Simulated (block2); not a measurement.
# [HF2]− (SMILES F[H-]F) at DMRG/STO-3G

Aim: the vertical ionisation energy of [HF2]− at DMRG/STO-3G, from 2 runs. 

The results are computed with block2 0.5.4.

3 further runs of the same task are left out: 3 set aside as unsound or not needed.

## (1) The structure to begin with

[HF2]− has 3 atoms, charge -1, and is taken as a singlet. As SMILES, `F[H-]F`. The shape is that of a PBE0-D4/def2-TZVPD optimisation.

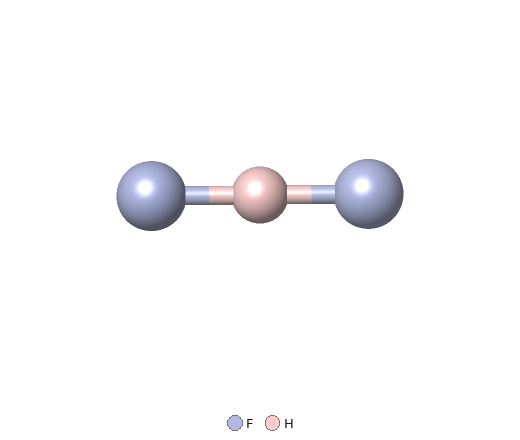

Viewed from a chosen angle; fluorine light blue, hydrogen pink.

## (2) A single-point energy at DMRG/STO-3G

make_fcidump.py reads:

```python
from pyscf import ao2mo, cc, dft, gto, mcscf, mp, scf
from pyscf.tools import fcidump

geom = """
F     -0.973200     0.344400    -0.491000
H      0.000000     0.000000     0.000000
F      0.973200    -0.344400     0.491000
"""
mol = gto.M(
    atom=geom,
    basis="sto-3g",
    charge=-1,
    spin=0,
    verbose=4,
)
print("nao = %d" % (mol.nao))
mf = scf.RHF(mol)
mf.conv_tol = 1e-10
mf.max_cycle = 200
mf.kernel()
if not mf.converged:
    mf = mf.newton().run(mf.mo_coeff, mf.mo_occ)
print("SCF energy = %.10f" % (mf.e_tot))
# single-reference ladder for comparison
ref = mf
pt = mp.MP2(ref, frozen=2).run()
mycc = cc.CCSD(ref, frozen=2)
mycc.max_cycle = 150
mycc.kernel()
print(f"MP2 total energy = {pt.e_tot:.10f}")
if mycc.converged:
    print(f"E(CCSD) = {mycc.e_tot:.10f}")
    print("E(CCSD(T)) = %.10f" % (mycc.e_tot + mycc.ccsd_t()))
    print(f"T1 = {mycc.get_t1_diagnostic():.4f}")
# a few density functionals on the same geometry and basis
ks = dft.RKS(mol, xc="lda,vwn5").set(conv_tol=1e-9, verbose=3).run()
if ks.converged:
    print("E(SVWN5) = %.8f" % (ks.e_tot))
ks = dft.RKS(mol, xc="b3lyp").set(conv_tol=1e-9, verbose=3).run()
if ks.converged:
    print(f"E(B3LYP) = {ks.e_tot:.8f}")
ks = dft.RKS(mol, xc="m06l").set(conv_tol=1e-9, verbose=3).run()
if ks.converged:
    print(f"E(M06-L) = {ks.e_tot:.8f}")
ks = dft.RKS(mol, xc="r2scan").set(conv_tol=1e-9, verbose=3).run()
if ks.converged:
    print(f"E(r2SCAN) = {ks.e_tot:.8f}")
ks = dft.RKS(mol, xc="revpbe").set(conv_tol=1e-9, verbose=3).run()
if ks.converged:
    print("E(revPBE) = %.8f" % (ks.e_tot))
# write the integrals of the correlated orbitals
cas = mcscf.CASCI(mf, 9, 16)
h1, ecore = cas.get_h1eff()
fcidump.from_integrals("FCIDUMP", h1, cas.get_h2eff(), 9, 16, nuc=ecore, ms=0)
# exact diagonalisation in the same space
ci = mcscf.CASCI(mf, 9, (8, 8))
ci.fix_spin_(ss=0)
ci.fcisolver.conv_tol = 1e-10
ci.fcisolver.max_cycle = 200
ci.kernel()
print(f"exact diagonalisation = {ci.e_tot:.10f}")
```

input.conf reads:

```
sym c1
orbitals FCIDUMP
nelec 16
spin 0
irrep 1
schedule
0 50 1E-09 1E-04
4 75 1E-09 1E-04
6 100 1E-09 1E-05
9 100 1E-10 0.0
end
maxiter 15
sweep_tol 1E-06
noreorder
mem 1g
num_thrds 1
prefix ./tmp
outputlevel 2
onepdm
```

Run with:

```
$ python make_fcidump.py && block2main input.conf
```

The program printed:

```text
$ python make_fcidump.py

[INPUT] verbose = 4
[INPUT] num. atoms = 3
[INPUT] num. electrons = 20
[INPUT] charge = -1
[INPUT] spin (= nelec alpha-beta = 2S) = 0
[INPUT] symmetry False subgroup None
[INPUT] Mole.unit = angstrom
[INPUT] Symbol           X                Y                Z      unit          X                Y                Z       unit  Magmom
[INPUT]  1 F     -0.973200000000   0.344400000000  -0.491000000000 AA   -1.839081464427   0.650821677300  -0.927855527161 Bohr   0.0
[INPUT]  2 H      0.000000000000   0.000000000000   0.000000000000 AA    0.000000000000   0.000000000000   0.000000000000 Bohr   0.0
[INPUT]  3 F      0.973200000000  -0.344400000000   0.491000000000 AA    1.839081464427  -0.650821677300   0.927855527161 Bohr   0.0

nuclear repulsion = 27.0801256297002
number of shells = 7
number of NR pGTOs = 33
number of NR cGTOs = 11
basis = sto-3g
ecp = {}
CPU time:         1.05
nao = 11

******** <class 'pyscf.scf.hf.RHF'> ********
method = RHF
initial guess = minao
damping factor = 0
level_shift factor = 0
DIIS = <class 'pyscf.scf.diis.CDIIS'>
diis_start_cycle = 1
diis_space = 8
diis_damp = 0
SCF conv_tol = 1e-10
SCF conv_tol_grad = None
SCF max_cycles = 200
direct_scf = True
direct_scf_tol = 1e-13
chkfile to save SCF result = tmpj7h4hc_v
max_memory 1800 MB (current use 107 MB)
Set gradient conv threshold to 1e-05
Initial guess from minao.
init E= -195.982148662918
  HOMO = -0.545434790135093  LUMO = 0.455488052181661  gap/eV = 27.23650
cycle= 1 E= -196.32633541995  delta_E= -0.344  |g|= 0.273  |ddm|= 1.41
  HOMO = 0.132493824195413  LUMO = 1.13113106461364  gap/eV = 27.17430
cycle= 2 E= -196.357206926672  delta_E= -0.0309  |g|= 0.0424  |ddm|= 0.372
  HOMO = 0.132818590856822  LUMO = 1.14959175535545  gap/eV = 27.66781
cycle= 3 E= -196.357994954349  delta_E= -0.000788  |g|= 0.00146  |ddm|= 0.0717
  HOMO = 0.133308991251429  LUMO = 1.14891935573918  gap/eV = 27.63617
cycle= 4 E= -196.357995631692  delta_E= -6.77e-07  |g|= 0.000165  |ddm|= 0.00214
  HOMO = 0.1333483514612  LUMO = 1.14903480106563  gap/eV = 27.63824
cycle= 5 E= -196.357995640871  delta_E= -9.18e-09  |g|= 1.11e-06  |ddm|= 0.000278
  HOMO = 0.13334899977867  LUMO = 1.14903007249632  gap/eV = 27.63809
cycle= 6 E= -196.357995640871  delta_E= -5.4e-13  |g|= 8.68e-10  |ddm|= 1.51e-06
  HOMO = 0.133348999349496  LUMO = 1.14903007539285  gap/eV = 27.63809
Extra cycle  E= -196.357995640871  delta_E= 1.42e-13  |g|= 1.32e-10  |ddm|= 1.2e-09
converged SCF energy = -196.357995640871
SCF energy = -196.3579956409

******** <class 'pyscf.mp.mp2.RMP2'> ********
nocc = 8, nmo = 9
frozen orbitals 2
max_memory 1800 MB (current use 122 MB)
E(RMP2) = -196.380199187586  E_corr = -0.0222035467151965
E(SCS-RMP2) = -196.38463989693  E_corr = -0.0266442560582358
E_corr(same-spin) = 0
E_corr(oppo-spin) = -0.0222035467151965

******** <class 'pyscf.cc.ccsd.CCSD'> ********
CC2 = 0
CCSD nocc = 8, nmo = 9
frozen orbitals 2
max_cycle = 150
direct = 0
conv_tol = 1e-07
conv_tol_normt = 1e-05
diis_space = 6
diis_start_cycle = 0
diis_start_energy_diff = 1e+09
max_memory 1800 MB (current use 122 MB)
Init t2, MP2 energy = -196.380199187586  E_corr(MP2) -0.0222035467144351
Init E_corr(CCSD) = -0.0222035467144351
cycle = 1  E_corr(CCSD) = -0.0263292161039732  dE = -0.00412566939  norm(t1,t2) = 0.023446
cycle = 2  E_corr(CCSD) = -0.027767848688757  dE = -0.00143863258  norm(t1,t2) = 0.00910575
cycle = 3  E_corr(CCSD) = -0.0286081716970958  dE = -0.000840323008  norm(t1,t2) = 0.00371018
cycle = 4  E_corr(CCSD) = -0.0286100453719462  dE = -1.87367485e-06  norm(t1,t2) = 0.000344721
cycle = 5  E_corr(CCSD) = -0.0286067937189837  dE = 3.25165296e-06  norm(t1,t2) = 3.81306e-05
cycle = 6  E_corr(CCSD) = -0.0286073570759815  dE = -5.63356998e-07  norm(t1,t2) = 5.13309e-06
cycle = 7  E_corr(CCSD) = -0.028607346864534  dE = 1.02114476e-08  norm(t1,t2) = 6.35031e-07
CCSD converged
E(CCSD) = -196.3866029877358  E_corr = -0.02860734686453397
MP2 total energy = -196.3801991876
E(CCSD) = -196.3866029877
CCSD(T) correction = -1.57017132799235e-18
E(CCSD(T)) = -196.3866029877
T1 = 0.0056
radial grids:
    Treutler-Ahlrichs [JCP 102, 346 (1995); DOI:10.1063/1.469408] (M4) radial grids

becke partition: Becke, JCP 88, 2547 (1988); DOI:10.1063/1.454033
pruning grids: <function nwchem_prune at 0x7fe16e9af4c0>
grids dens level: 3
symmetrized grids: False
atomic radii adjust function: <function treutler_atomic_radii_adjust at 0x7fe16e9af9c0>
tot grids = 38336
converged SCF energy = -195.75611892919
E(SVWN5) = -195.75611893
radial grids:
    Treutler-Ahlrichs [JCP 102, 346 (1995); DOI:10.1063/1.469408] (M4) radial grids

becke partition: Becke, JCP 88, 2547 (1988); DOI:10.1063/1.454033
pruning grids: <function nwchem_prune at 0x7fe16e9af4c0>
grids dens level: 3
symmetrized grids: False
atomic radii adjust function: <function treutler_atomic_radii_adjust at 0x7fe16e9af9c0>
tot grids = 38336
converged SCF energy = -197.083741560382
E(B3LYP) = -197.08374156
radial grids:
    Treutler-Ahlrichs [JCP 102, 346 (1995); DOI:10.1063/1.469408] (M4) radial grids

becke partition: Becke, JCP 88, 2547 (1988); DOI:10.1063/1.454033
pruning grids: <function nwchem_prune at 0x7fe16e9af4c0>
grids dens level: 3
symmetrized grids: False
atomic radii adjust function: <function treutler_atomic_radii_adjust at 0x7fe16e9af9c0>
tot grids = 38336
converged SCF energy = -197.109042869981
E(M06-L) = -197.10904287
radial grids:
    Treutler-Ahlrichs [JCP 102, 346 (1995); DOI:10.1063/1.469408] (M4) radial grids

[... 24 lines left out ...]
sorting_mo_energy = False
[... 78 lines left out ...]
 --> Site =    0-   1 .. Mmps =    3 Ndav =   8 E =   -194.7179108193 Error = 0.00e+00 FLOPS = 4.68e+06 Tdav = 0.00 T = 0.00
[... 2 lines left out ...]
 --> Site =    3-   4 .. Mmps =   11 Ndav =  12 E =   -195.7806337130 Error = 1.58e-22 FLOPS = 4.92e+07 Tdav = 0.00 T = 0.02
[... 2 lines left out ...]
 --> Site =    6-   7 .. Mmps =   12 Ndav =   9 E =   -196.3830364295 Error = 2.56e-19 FLOPS = 4.96e+07 Tdav = 0.00 T = 0.01
[... 11 lines left out ...]
 <-- Site =    6-   7 .. Mmps =    6 Ndav =   1 E =   -196.3830364295 Error = 0.00e+00 FLOPS = 1.71e+07 Tdav = 0.00 T = 0.01
[... 2 lines left out ...]
 <-- Site =    3-   4 .. Mmps =   12 Ndav =   6 E =   -196.3852958325 Error = 5.90e-21 FLOPS = 5.66e+07 Tdav = 0.00 T = 0.02
[... 2 lines left out ...]
 <-- Site =    0-   1 .. Mmps =    8 Ndav =   1 E =   -196.3865935249 Error = 1.85e-17 FLOPS = 1.04e+07 Tdav = 0.00 T = 0.01
[... 11 lines left out ...]
 --> Site =    2-   3 .. Mmps =    8 Ndav =   1 E =   -196.3865935249 Error = 5.32e-15 FLOPS = 2.74e+07 Tdav = 0.00 T = 0.01
[... 2 lines left out ...]
 --> Site =    5-   6 .. Mmps =   11 Ndav =   4 E =   -196.3866029350 Error = 9.10e-18 FLOPS = 4.16e+07 Tdav = 0.00 T = 0.01
[... 11 lines left out ...]
 <-- Site =    7-   8 .. Mmps =    3 Ndav =   1 E =   -196.3866029350 Error = 0.00e+00 FLOPS = 1.83e+07 Tdav = 0.00 T = 0.01
[... 2 lines left out ...]
 <-- Site =    4-   5 .. Mmps =   10 Ndav =   2 E =   -196.3866029386 Error = 4.29e-18 FLOPS = 3.50e+07 Tdav = 0.00 T = 0.01
[... 2 lines left out ...]
 <-- Site =    1-   2 .. Mmps =    9 Ndav =   1 E =   -196.3866029859 Error = 3.03e-15 FLOPS = 1.69e+07 Tdav = 0.00 T = 0.01
[... 11 lines left out ...]
 --> Site =    1-   2 .. Mmps =    6 Ndav =   1 E =   -196.3866029859 Error = 0.00e+00 FLOPS = 3.36e+06 Tdav = 0.00 T = 0.02
[... 2 lines left out ...]
 --> Site =    4-   5 .. Mmps =   10 Ndav =   2 E =   -196.3866029878 Error = 1.46e-19 FLOPS = 3.76e+07 Tdav = 0.00 T = 0.01
[... 2 lines left out ...]
 --> Site =    7-   8 .. Mmps =    8 Ndav =   1 E =   -196.3866029878 Error = 1.97e-19 FLOPS = 1.51e+07 Tdav = 0.00 T = 0.01
[... 11 lines left out ...]
 <-- Site =    5-   6 .. Mmps =    8 Ndav =   1 E =   -196.3866029878 Error = 3.30e-16 FLOPS = 2.63e+07 Tdav = 0.00 T = 0.01
[... 2 lines left out ...]
 <-- Site =    2-   3 .. Mmps =   10 Ndav =   1 E =   -196.3866029878 Error = 4.06e-16 FLOPS = 2.72e+07 Tdav = 0.00 T = 0.01
[... 11 lines left out ...]
 --> Site =    0-   1 .. Mmps =    3 Ndav =   1 E =   -196.3866029878 Error = 0.00e+00 FLOPS = 8.60e+06 Tdav = 0.00 T = 0.00
[... 2 lines left out ...]
 --> Site =    3-   4 .. Mmps =    9 Ndav =   1 E =   -196.3866029878 Error = 9.71e-19 FLOPS = 3.19e+07 Tdav = 0.00 T = 0.01
[... 2 lines left out ...]
 --> Site =    6-   7 .. Mmps =   10 Ndav =   1 E =   -196.3866029878 Error = 1.50e-17 FLOPS = 2.41e+07 Tdav = 0.00 T = 0.01
[... 11 lines left out ...]
 <-- Site =    6-   7 .. Mmps =    6 Ndav =   1 E =   -196.3866029878 Error = 0.00e+00 FLOPS = 1.88e+07 Tdav = 0.00 T = 0.01
 <-- Site =    5-   6 .. Mmps =    8 Ndav =   1 E =   -196.3866029878 Error = 3.30e-17 FLOPS = 1.11e+07 Tdav = 0.00 T = 0.01
 <-- Site =    4-   5 .. Mmps =    9 Ndav =   1 E =   -196.3866029878 Error = 1.71e-18 FLOPS = 3.25e+07 Tdav = 0.00 T = 0.01
 <-- Site =    3-   4 .. Mmps =   10 Ndav =   1 E =   -196.3866029878 Error = 2.40e-16 FLOPS = 1.60e+07 Tdav = 0.00 T = 0.02
 <-- Site =    2-   3 .. Mmps =   10 Ndav =   1 E =   -196.3866029878 Error = 4.05e-17 FLOPS = 2.47e+07 Tdav = 0.00 T = 0.01
 <-- Site =    1-   2 .. Mmps =    9 Ndav =   1 E =   -196.3866029878 Error = 3.05e-16 FLOPS = 1.59e+07 Tdav = 0.00 T = 0.01
 <-- Site =    0-   1 .. Mmps =    8 Ndav =   1 E =   -196.3866029878 Error = 5.26e-19 FLOPS = 9.93e+06 Tdav = 0.00 T = 0.01
[... 8 lines left out ...]
Sweep =    8 | Direction =  forward | Bond dimension =  100 | Noise =  1.00e-05 | Dav threshold =  1.00e-09
 --> Site =    0-   1 .. Mmps =    3 Ndav =   1 E =   -196.3866029878 Error = 0.00e+00 FLOPS = 1.12e+07 Tdav = 0.00 T = 0.01
 --> Site =    1-   2 .. Mmps =    6 Ndav =   1 E =   -196.3866029878 Error = 0.00e+00 FLOPS = 1.61e+07 Tdav = 0.00 T = 0.01
 --> Site =    2-   3 .. Mmps =    8 Ndav =   1 E =   -196.3866029878 Error = 2.38e-19 FLOPS = 2.62e+07 Tdav = 0.00 T = 0.01
 --> Site =    3-   4 .. Mmps =    9 Ndav =   1 E =   -196.3866029878 Error = 5.27e-19 FLOPS = 2.68e+07 Tdav = 0.00 T = 0.03
 --> Site =    4-   5 .. Mmps =   10 Ndav =   1 E =   -196.3866029878 Error = 1.22e-19 FLOPS = 2.87e+07 Tdav = 0.00 T = 0.01
 --> Site =    5-   6 .. Mmps =   11 Ndav =   1 E =   -196.3866029878 Error = 1.44e-19 FLOPS = 2.54e+07 Tdav = 0.00 T = 0.01
 --> Site =    6-   7 .. Mmps =   10 Ndav =   1 E =   -196.3866029878 Error = 1.50e-17 FLOPS = 2.29e+07 Tdav = 0.00 T = 0.01
 --> Site =    7-   8 .. Mmps =    8 Ndav =   1 E =   -196.3866029878 Error = 1.62e-20 FLOPS = 1.57e+07 Tdav = 0.00 T = 0.00
Time elapsed =      0.820 | E =    -196.3866029878 | DE = -1.42e-14 | DW = 1.49817e-17
Time sweep =        0.104 | 44.6 KFLOP/SWP
 | Dmem = 12.9 KB (4%) | Imem = 5.22 KB (96%) | Hmem = 18.2 KB | Wmem = 296 B | Pmem = 1.68 KB
 | Tread = 0.000 | Twrite = 0.001 | Tfpread = 0.000 | Tfpwrite = 0.000 | Tmporead = 0.000
 | data = 33.6 KB | cpsd = 25.0 KB | Tasync = 0.000
 | Trot = 0.001 | Tctr = 0.001 | Tint = 0.000 | Tmid = 0.001 | Tdctr = 0.001 | Tdiag = 0.001 | Tinfo = 0.002
 | Teff = 0.010 | Tprt = 0.003 | Teig = 0.002 | Tblk = 0.084 | Tmve = 0.018 | Tdm = 0.000 | Tsplt = 0.001 | Tsvd = 0.000 | Torth = 0.000

Sweep =    9 | Direction = backward | Bond dimension =  100 | Noise =  0.00e+00 | Dav threshold =  1.00e-10
 <-- Site =    7-   8 .. Mmps =    3 Ndav =   1 E =   -196.3866029878 Error = 0.00e+00 FLOPS = 1.39e+07 Tdav = 0.00 T = 0.01
 <-- Site =    6-   7 .. Mmps =    4 Ndav =   1 E =   -196.3866029878 Error = 3.47e-18 FLOPS = 2.11e+07 Tdav = 0.00 T = 0.02
 <-- Site =    5-   6 .. Mmps =    5 Ndav =   1 E =   -196.3866029878 Error = 3.61e-21 FLOPS = 2.30e+07 Tdav = 0.00 T = 0.01
 <-- Site =    4-   5 .. Mmps =    5 Ndav =   1 E =   -196.3866029878 Error = 7.03e-15 FLOPS = 2.67e+07 Tdav = 0.00 T = 0.01
 <-- Site =    3-   4 .. Mmps =    5 Ndav =   2 E =   -196.3866029879 Error = 2.72e-15 FLOPS = 2.98e+07 Tdav = 0.00 T = 0.02
 <-- Site =    2-   3 .. Mmps =    4 Ndav =   1 E =   -196.3866029879 Error = 2.70e-16 FLOPS = 1.15e+07 Tdav = 0.00 T = 0.02
 <-- Site =    1-   2 .. Mmps =    4 Ndav =   1 E =   -196.3866029879 Error = 5.59e-19 FLOPS = 3.98e+06 Tdav = 0.00 T = 0.02
 <-- Site =    0-   1 .. Mmps =    3 Ndav =   1 E =   -196.3866029879 Error = 6.77e-19 FLOPS = 3.06e+06 Tdav = 0.00 T = 0.01
Time elapsed =      0.936 | E =    -196.3866029879 | DE = -1.32e-10 | DW = 7.03305e-15
Time sweep =        0.116 | 39.0 KFLOP/SWP
 | Dmem = 8.66 KB (6%) | Imem = 5.22 KB (96%) | Hmem = 17.5 KB | Wmem = 272 B | Pmem = 0 B
 | Tread = 0.000 | Twrite = 0.002 | Tfpread = 0.000 | Tfpwrite = 0.000 | Tmporead = 0.000
 | data = 10.4 KB | cpsd = 6.52 KB | Tasync = 0.000
 | Trot = 0.001 | Tctr = 0.000 | Tint = 0.000 | Tmid = 0.000 | Tdctr = 0.001 | Tdiag = 0.002 | Tinfo = 0.002
 | Teff = 0.011 | Tprt = 0.000 | Teig = 0.002 | Tblk = 0.096 | Tmve = 0.020 | Tdm = 0.000 | Tsplt = 0.001 | Tsvd = 0.000 | Torth = 0.000

Final canonical form =  CRRRRRRRR 0
DMRG Energy = -196.386602987891195
npdm string = ['(C+D)0']

Build NPDM MPO | Nsites =     9 | Nmaxops =  2 | SymbolFree = T | Cutoff = 0.00e+00
 Site =     0 /     9 .. L =        4 R =        1 M =            0 Tmid = 0.000 T = 0.000
 Site =     1 /     9 .. L =        4 R =       17 M =           17 Tmid = 0.000 T = 0.000
 Site =     2 /     9 .. L =        4 R =       15 M =           15 Tmid = 0.000 T = 0.000
 Site =     3 /     9 .. L =        4 R =       13 M =           13 Tmid = 0.000 T = 0.000
 Site =     4 /     9 .. L =        4 R =       11 M =           11 Tmid = 0.000 T = 0.000
 Site =     5 /     9 .. L =        4 R =        9 M =            9 Tmid = 0.000 T = 0.000
 Site =     6 /     9 .. L =        4 R =        7 M =            7 Tmid = 0.000 T = 0.000
 Site =     7 /     9 .. L =        4 R =        5 M =            5 Tmid = 0.000 T = 0.000
 Site =     8 /     9 .. L =        1 R =        4 M =            4 Tmid = 0.000 T = 0.000
Ttotal =      0.000

Environment initialization | Nsites =     9 | Center =     0
 INIT-R <-- Site =    6 ..  Bmem =    80 B Rmem =    80 B T = 0.00
 INIT-R <-- Site =    5 ..  Bmem =    80 B Rmem =   176 B T = 0.00
 INIT-R <-- Site =    4 ..  Bmem =   176 B Rmem =   376 B T = 0.00
 INIT-R <-- Site =    3 ..  Bmem =   376 B Rmem =   472 B T = 0.00
 INIT-R <-- Site =    2 ..  Bmem =   472 B Rmem =   568 B T = 0.00
 INIT-R <-- Site =    1 ..  Bmem =   568 B Rmem =   432 B T = 0.00
 INIT-R <-- Site =    0 ..  Bmem =   432 B Rmem =   496 B T = 0.00
Time init sweep =        0.015 | MaxBmem =   472 B | MaxRmem =   568 B
 | Tread = 0.000 | Twrite = 0.006 | Tfpread = 0.000 | Tfpwrite = 0.000 | data = 2.54 KB | cpsd = 1.82 KB | Tasync = 0.000

Expectation | Direction =  forward | BRA bond dimension =   50 | KET bond dimension =   50
 --> Site =    0-   1 .. Nterms =           17 Error =  0.000000000000/ 0.000000000000 FLOPS = 2.83e+05 Tmult = 0.00 T = 0.01
 --> Site =    1-   2 .. Nterms =           15 Error =  0.000000000000/ 0.000000000000 FLOPS = 2.99e+05 Tmult = 0.00 T = 0.02
 --> Site =    2-   3 .. Nterms =           13 Error =  0.000000000000/ 0.000000000000 FLOPS = 4.93e+05 Tmult = 0.00 T = 0.01
 --> Site =    3-   4 .. Nterms =           11 Error =  0.000000000000/ 0.000000000000 FLOPS = 6.92e+05 Tmult = 0.00 T = 0.01
 --> Site =    4-   5 .. Nterms =            9 Error =  0.000000000000/ 0.000000000000 FLOPS = 2.06e+06 Tmult = 0.00 T = 0.01
 --> Site =    5-   6 .. Nterms =            7 Error =  0.000000000000/ 0.000000000000 FLOPS = 1.47e+05 Tmult = 0.00 T = 0.01
 --> Site =    6-   7 .. Nterms =            5 Error =  0.000000000000/ 0.000000000000 FLOPS = 3.12e+05 Tmult = 0.00 T = 0.01
 --> Site =    7-   8 .. Nterms =            4 Error =  0.000000000000/ 0.000000000000 FLOPS = 1.00e+05 Tmult = 0.00 T = 0.01
Time elapsed =      0.114
Time sweep =        0.114 | 3.87 KFLOP/SWP
 | Dmem = 792 B (28%) | Imem = 1.61 KB (91%) | Hmem = 3.73 KB | Wmem = 224 B | MaxBmem = 368 B | MaxRmem = 528 B
 | Tread = 0.001 | Twrite = 0.009 | Tfpread = 0.000 | Tfpwrite = 0.000 | data = 2.27 KB | cpsd = 1.64 KB | Tasync = 0.000
 | Trot = 0.001 | Tctr = 0.000 | Tint = 0.000 | Tmid = 0.000 | Tdctr = 0.000 | Tdiag = 0.000 | Tinfo = 0.001
 | Teff = 0.002 | Texpt = 0.011 | Tblk = 0.092 | Tmve = 0.022

NPDM Sorting | Nsites =     9 | Nmaxops =  2 | DotSite = 2 | SymbolFree = T | Compressed = T | LowMem = F | Mem = 648 B
 Site =     0 ..  T = 0.000
 Site =     1 ..  T = 0.000
 Site =     2 ..  T = 0.000
 Site =     3 ..  T = 0.000
 Site =     4 ..  T = 0.000
 Site =     5 ..  T = 0.000
 Site =     6 ..  T = 0.000
 Site =     7 ..  T = 0.000
Ttotal =      0.000

DMRG OCC =   1.999 1.998 1.993 2.000 2.000 2.000 2.000 1.977 0.033
```

Run time: 9.3 s. Hardware: 1 thread of Intel Xeon at 2.50GHz (Skylake/Cascade Lake), shared host; peak memory 0.18 GiB.

(Part 1 of 2 ends here.)
